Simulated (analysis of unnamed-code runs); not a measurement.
# Levels of V_Cl in a monolayer of CdCl₂

A Cl vacancy (V_Cl) in a single layer of CdCl₂, cut from the R3̄m crystal, in a cell of 27 atoms before the defect (PBE). Dots mark filled levels, one electron each.

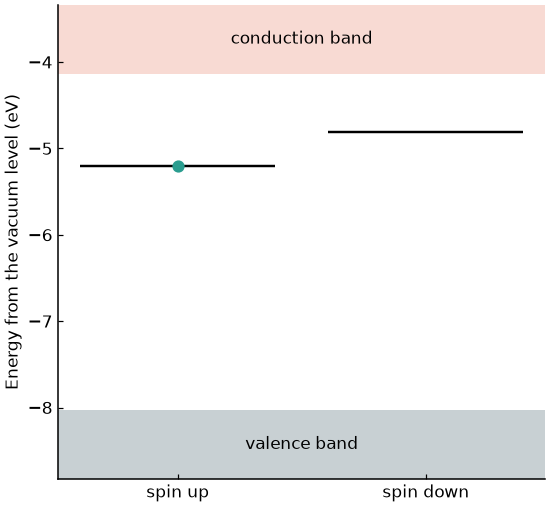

The host's gap runs from 8.03 to 4.14 eV below the vacuum, so it is 3.89 eV wide. PBE makes the gap too small as a rule. More than 0.15 eV from its edges the defect has one filled level, 2.82 eV (spin up) above the valence edge, and one empty one, 3.22 eV (spin down) above the valence edge. With a total moment of 1 μB the two spins have different levels. The neutral defect costs 1.40 eV under Cd-rich and 3.09 eV under Cl-rich conditions. Only a total moment of 1 μB was run, so a state with another moment may lie lower. One more level (one filled) lies closer to the band edges and is left out, since in such a cell it can't be told from the host's. The layer was cut from the bulk crystal; whether it can stand alone isn't tested. These are one-particle levels of the neutral defect at the zone centre; they show where charge could go, not at which Fermi level the charge changes.

Values given without a source come from calculations.

Wall times in the study that this comes from, which may hold more runs than are used here (cutoff 420 eV), all on 4 threads of Arm Neoverse V2, shared host:

| run | level | formula | atoms | charge | k-mesh | wall time |
| --- | --- | --- | --- | --- | --- | --- |
| cell relaxation | PBE | CdCl2 | 3 | 0 | 10×10×1 | 9.4 s |
| SCF | PBE | CdCl2 | 27 | 0 | 1×1×1 | 5.2 s |
| relaxation of atoms | PBE | CdCl2 | 27 | 0 | 1×1×1 | 19 s |
| SCF and bands | PBE | CdCl2 | 3 | 0 | 3×3×1 | 2.8 s |
| relaxation of atoms | PBE, spin-polarised | Cd9Cl17 | 26 | 0 | 1×1×1 | 2.7 min |
| relaxation of atoms | PBE | Cd9Cl17 | 26 | +1 | 1×1×1 | 22 s |
| SCF | PBE, spin-polarised | Cd9Cl17 | 26 | 0 | 1×1×1 | 57 s |
| SCF | PBE | Cd9Cl17 | 26 | +1 | 1×1×1 | 25 s |
